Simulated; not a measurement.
# AlPN (doublet): correlated methods under varied settings

Aim: run AlPN (doublet) at one geometry under a spread of methods and options, and see what each costs and gives.

The runs use an electronic-structure code, Gaussian basis; the settings change from run to run.

41 further runs of the same task are left out: 16 for a known fault of the program, 14 that didn't finish, 11 set aside as unsound or not needed. Runs told in other sessions of the task aren't counted.

### Step 1. What is computed

The geometry is a PBE0/def2-TZVP stationary point (not a proven minimum) of the parent state, kept for this charge and spin.

3 atoms, charge 0, spin multiplicity 2.

Atoms are counted from 1 here; the program's logs count them from 0.

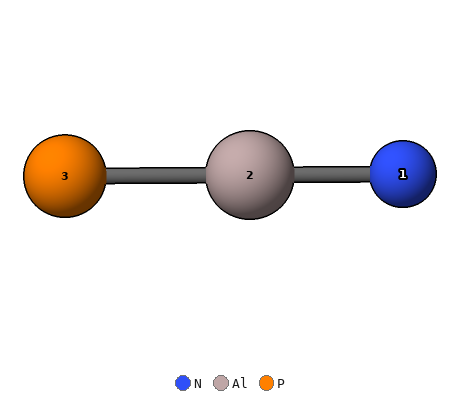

The geometry (nitrogen blue, aluminium light grey, phosphorus orange); atoms are numbered from 1 in the order of the file.

### Step 2. CCSD(T) on ROHF/STO-3G

in.yaml

```yaml
crystal:
  periodic: [false, false, false]
  atoms:
    - {symbol: N, position_ang: [0.000000, 0.000000, -1.943000]}
    - {symbol: Al, position_ang: [0.000000, 0.000000, -0.126200]}
    - {symbol: P, position_ang: [0.000000, 0.000000, 2.069200]}
basis:
  gaussian: {orbitals: STO-3G}
magnetization: {spin_polarized: false, initial_magnetization: 1}
correlation: {method: ccsd_t, electrons: outside_noble_gas}
scf: {lower_state_search: full}
```

Launch:

```bash
> dft run in.yaml --threads 1 --pin off --events-out ev --progress --plain --max-ram 2393MiB
```

The log of the run, shortened:

```text
Functional definition: HF
  name "HF"
  cite "Fock, Z. Phys. 61, 126 (1930) doi:10.1007/BF01340294"
  parent pbe
[...]
251 factors; integrals over basis functions are off by at most 4.6e-5 eV
[...]
mean field -17127.34380595 eV, -629.4182755382 hartree, gradient 1.8e-6 eV, S^2 0.750000; 22 other end points of the search recorded, 0 dependent functions left out
[...]
determinant -17127.34380595 eV, -629.4182755382 hartree, with singles and doubles -17131.72421666 eV, -629.5792526624 hartree
determinant -17127.14324822 eV, -629.4109051776 hartree, with singles and doubles -17131.53125654 eV, -629.5721615087 hartree
determinant -17127.06336401 eV, -629.4079694869 hartree, with singles and doubles -17130.52303795 eV, -629.5351101592 hartree
determinant -17126.80977294 eV, -629.3986501871 hartree, with singles and doubles -17129.91092123 eV, -629.5126152846 hartree
determinant -17124.40316162 eV, -629.3102088521 hartree, with singles and doubles -17129.82586235 eV, -629.5094894283 hartree
determinant -17127.34380595 eV, -629.4182755382 hartree, with singles and doubles -17132.50576992 eV, -629.6079742149 hartree
determinant -17127.14324822 eV, -629.4109051776 hartree, with singles and doubles -17132.58940856 eV, -629.6110478785 hartree
[...]
determinant -17124.11170491 eV, -629.2994980155 hartree, with singles and doubles -17131.68548805 eV, -629.5778294124 hartree
determinant -17124.11170491 eV, -629.2994980155 hartree, with singles and doubles -17132.13771952 eV, -629.5944486124 hartree
unrestricted determinant -17130.19666975 eV, -629.5231163491 hartree, S^2 1.7993
11 core orbitals not correlated: weight in the atoms' cores, before any rotation towards them, 0.999 or more for the frozen orbitals, at most 0.000 for the correlated occupied ones
reference -17127.14324822 eV, -629.4109051776 hartree; 7, 6 occupied and 5, 6 virtual orbitals, 251 factors
second order -2.55155652 eV of doubles, -0.01150824 eV of singles
cycle   1  -2.84471191 eV  change   -2.8e-1 eV  update   2.2e-1
[...]
cycle  51  -5.44615229 eV  change    7.4e-7 eV  update   4.7e-7
perturbative correction -1.98913690 eV, -0.0730994329 hartree
WARN: the results are in doubt because among natural orbitals the method converges to other amplitudes
Total energy: -17134.57853742 eV, -629.6841470155 hartree
In doubt: among natural orbitals the method converges to other amplitudes
```

Run time: 3.6 s. Hardware: 1 thread of Arm Neoverse V1, shared host.

From the report: correlation -7.4353 eV; T1 0.342; largest double amplitude 0.50. Mind the lines of doubt at the end of the log.

### Step 3. MRCISD+Q(1,4)/6-31G

Edit in.yaml of step 2 so:

```diff
@@ -7,5 +7,5 @@
 basis:
-  gaussian: {orbitals: STO-3G}
+  gaussian: {orbitals: 6-31G}
 magnetization: {spin_polarized: false, initial_magnetization: 1}
-correlation: {method: ccsd_t, electrons: outside_noble_gas}
-scf: {lower_state_search: full}
+correlation: {method: fic_mrcisd_q, electrons: outside_noble_gas, active_space: {window: {electrons: 1, orbitals: 4}}}
+accuracy: high
```

Launched as before.

The log of the run, shortened:

```text
Functional definition: HF
  name "HF"
  cite "Fock, Z. Phys. 61, 126 (1930) doi:10.1007/BF01340294"
  parent pbe
[...]
741 factors; integrals over basis functions are off by at most 3.4e-9 eV
[...]
mean field -17328.83849427 eV, -636.8230687557 hartree, gradient 4.6e-8 eV, S^2 0.750000; 20 other end points of the search recorded, 0 dependent functions left out
reference -17328.83849427 eV, -636.8230687557 hartree; 18, 17 occupied and 17, 18 virtual orbitals, 741 factors
state -17328.83849427 eV, -636.8230687557 hartree
contracted CI cycle   1: correlation 0.00000000 eV, 0.0000000000 hartree, residual 1.50e1 eV
contracted CI cycle   2: correlation -4.21240887 eV, -0.1548031705 hartree, residual 3.06e0 eV
contracted CI cycle   3: correlation -4.56520061 eV, -0.1677680280 hartree, residual 1.76e0 eV
contracted CI cycle   4: correlation -4.68018458 eV, -0.1719936109 hartree, residual 1.11e0 eV
contracted CI cycle   5: correlation -4.74575245 eV, -0.1744031858 hartree, residual 9.91e-1 eV
[...]
contracted CI cycle  20: correlation -5.17704931 eV, -0.1902530529 hartree, residual 2.49e-5 eV
contracted CI cycle  21: correlation -5.17704931 eV, -0.1902530529 hartree, residual 1.09e-5 eV
contracted CI cycle  22: correlation -5.17704931 eV, -0.1902530529 hartree, residual 4.16e-6 eV
contracted CI cycle  23: correlation -5.17704931 eV, -0.1902530529 hartree, residual 1.64e-6 eV
contracted CI cycle  24: correlation -5.17704931 eV, -0.1902530529 hartree, residual 7.64e-7 eV
contracted CI cycle  25: correlation -5.17704931 eV, -0.1902530529 hartree, residual 4.19e-7 eV
state -17328.75064230 eV, -636.8198402555 hartree; corrected -17335.10869925 eV, -637.0534945389 hartree
state -17328.75064230 eV, -636.8198402555 hartree; corrected -17335.10869925 eV, -637.0534945389 hartree
WARN: 3 active orbitals are nearly empty or full. The corrections depend on them more than the energy does, and are more stable in an active space without them
WARN: the results are in doubt because another end's mean lies 0.088 eV lower, and its corrected mean 0.080 eV higher
Total energy: -17335.10869925 eV, -637.0534945389 hartree
In doubt: another end's mean lies 0.088 eV lower, and its corrected mean 0.080 eV higher
```

It took 12 s on 1 thread of Arm Neoverse V1, shared host.

From the report: 2 determinants; active occupations 1.00, 0.00, 0.00, 0.00. The program marks this result as in doubt; its last lines say why.

### Step 4. MRCISD+Q(relaxed)(5,4)/6-31G

Edit in.yaml of step 3 so:

```diff
@@ -9,3 +9,2 @@
 magnetization: {spin_polarized: false, initial_magnetization: 1}
-correlation: {method: fic_mrcisd_q, electrons: outside_noble_gas, active_space: {window: {electrons: 1, orbitals: 4}}}
-accuracy: high
+correlation: {method: fic_mrcisd_q_relaxed, electrons: valence, active_space: {window: {electrons: 5, orbitals: 4}}}
```

The command is unchanged.

The log of the run, shortened:

```text
Functional definition: HF
  name "HF"
  cite "Fock, Z. Phys. 61, 126 (1930) doi:10.1007/BF01340294"
  parent pbe
[...]
410 factors; integrals over basis functions are off by at most 9.4e-5 eV
[...]
mean field -17328.83832336 eV, -636.8230624750 hartree, gradient 2.4e-6 eV, S^2 0.750000; 20 other end points of the search recorded, 0 dependent functions left out
reference -17328.83832336 eV, -636.8230624750 hartree; 18, 17 occupied and 17, 18 virtual orbitals, 410 factors
state -17331.14821557 eV, -636.9079494481 hartree
contracted CI cycle   1: correlation 0.00000000 eV, 0.0000000000 hartree, residual 1.40e1 eV
contracted CI cycle   2: correlation -3.68805412 eV, -0.1355334889 hartree, residual 2.46e0 eV
contracted CI cycle   3: correlation -3.88091167 eV, -0.1426208733 hartree, residual 1.41e0 eV
[...]
contracted CI cycle   9: correlation -4.63365735 eV, -0.1702837670 hartree, residual 4.65e-2 eV
contracted CI cycle  10: correlation -4.63371117 eV, -0.1702857448 hartree, residual 2.97e-2 eV
contracted CI cycle  11: correlation -4.63373481 eV, -0.1702866133 hartree, residual 1.36e-2 eV
contracted CI cycle  12: correlation -4.63374142 eV, -0.1702868564 hartree, residual 6.41e-3 eV
contracted CI cycle  13: correlation -4.63374287 eV, -0.1702869095 hartree, residual 3.17e-3 eV
contracted CI cycle  14: correlation -4.63374318 eV, -0.1702869210 hartree, residual 1.36e-3 eV
contracted CI cycle  15: correlation -4.63374323 eV, -0.1702869230 hartree, residual 7.32e-4 eV
state -17330.21726109 eV, -636.8737375018 hartree; corrected -17335.48796098 eV, -637.0674321502 hartree
state -17331.14821557 eV, -636.9079494481 hartree; corrected -17335.57686119 eV, -637.0706991728 hartree
[...]
the orbitals are reached from a further start. From the first start the search ends at -17330.21726103 eV, -636.8737374997 hartree
Total energy: -17335.57686119 eV, -637.0706991728 hartree
```

Run time: 8 s. Hardware: 1 thread of Arm Neoverse V1, shared host.

From the report: 12 determinants; active occupations 2.00, 1.21, 1.00, 0.79.

### Step 5. NEVPT2(3,6)/cc-pVDZ

in.yaml

```yaml
crystal:
  periodic: [false, false, false]
  atoms:
    - {symbol: N, position_ang: [0.000000, 0.000000, -1.943000]}
    - {symbol: Al, position_ang: [0.000000, 0.000000, -0.126200]}
    - {symbol: P, position_ang: [0.000000, 0.000000, 2.069200]}
basis:
  gaussian: {orbitals: cc-pVDZ}
magnetization: {spin_polarized: false, initial_magnetization: 1}
correlation: {method: sc_nevpt2, electrons: outside_noble_gas, active_space: {window: {electrons: 3, orbitals: 6}, states: [{multiplicity: 2, weights: [0.5, 1]}, {multiplicity: 4, weights: [1]}], root: 0}}
```

Same command.

The log of the run, shortened:

```text
Functional definition: HF
  name "HF"
  cite "Fock, Z. Phys. 61, 126 (1930) doi:10.1007/BF01340294"
  parent pbe
[...]
912 factors; integrals over basis functions are off by at most 2.4e-7 eV
[...]
mean field -17331.24713432 eV, -636.9115846450 hartree, gradient 8.4e-7 eV, S^2 0.750000; 16 other end points of the search recorded, 0 dependent functions left out
reference -17331.24713432 eV, -636.9115846450 hartree; 18, 17 occupied and 32, 33 virtual orbitals, 912 factors
state -17333.70687133 eV, -637.0019783127 hartree
state -17332.20193401 eV, -636.9466728863 hartree
state -17333.70687133 eV, -637.0019783127 hartree; corrected -17340.09368335 eV, -637.2366893254 hartree
state -17332.20193401 eV, -636.9466728863 hartree; corrected -17338.58106048 eV, -637.1811014602 hartree
state -17333.67623670 eV, -637.0008525108 hartree
state -17333.67623670 eV, -637.0008525108 hartree; corrected -17340.03372067 eV, -637.2344857375 hartree
state -17332.62567879 eV, -636.9622452199 hartree
state -17331.64999935 eV, -636.9263896619 hartree
state -17332.62567879 eV, -636.9622452199 hartree; corrected -17340.10311158 eV, -637.2370358067 hartree
state -17331.64999935 eV, -636.9263896619 hartree; corrected -17339.12332434 eV, -637.2010292895 hartree
state -17332.63179653 eV, -636.9624700427 hartree
state -17332.63179653 eV, -636.9624700427 hartree; corrected -17340.07428247 eV, -637.2359763564 hartree
state -17332.62567879 eV, -636.9622452199 hartree; corrected -17340.10311158 eV, -637.2370358067 hartree
state -17331.64999935 eV, -636.9263896619 hartree; corrected -17339.12332434 eV, -637.2010292895 hartree
state -17332.63179653 eV, -636.9624700427 hartree; corrected -17340.07428247 eV, -637.2359763564 hartree
WARN: the results are in doubt because another end's mean lies 0.855 eV lower, and its corrected mean 0.235 eV higher
Total energy: -17340.10311158 eV, -637.2370358067 hartree
In doubt: another end's mean lies 0.855 eV lower, and its corrected mean 0.235 eV higher
```

Wall time 22 s (1 thread of Arm Neoverse V1, shared host).

From the report: 28 determinants; active occupations (of the averaged states) 1.18, 0.99, 0.82, 0.00, 0.00, 0.00. Mind the lines of doubt at the end of the log.

### Step 6. The runs in one table

 † marks a result that the program doubts.

```tsv
level	correlated	functions	energy (eV)	time
CCSD(T) on ROHF/STO-3G †	outside noble gas	23	-17134.5785	3.6 s
MRCISD+Q(1,4)/6-31G †	outside noble gas	35	-17335.1087	12 s
MRCISD+Q(relaxed)(5,4)/6-31G	valence	35	-17335.5769	8 s
NEVPT2(3,6)/cc-pVDZ (lowest root of an average) †	outside noble gas	50	-17340.1031	22 s
```

### Step 7. Outcome

| quantity | value |
| --- | --- |
| runs | 4 |
| quickest | CCSD(T) on ROHF/STO-3G †, 3.6 s |
| slowest | NEVPT2(3,6)/cc-pVDZ (lowest root of an average) †, 22 s |

Total energies in different bases, with other cores or another treatment of relativity can't be set against each other. NEVPT2(3,6)/cc-pVDZ (lowest root of an average) † took 6 times as long as CCSD(T) on ROHF/STO-3G †; the jobs differ in more than the method.
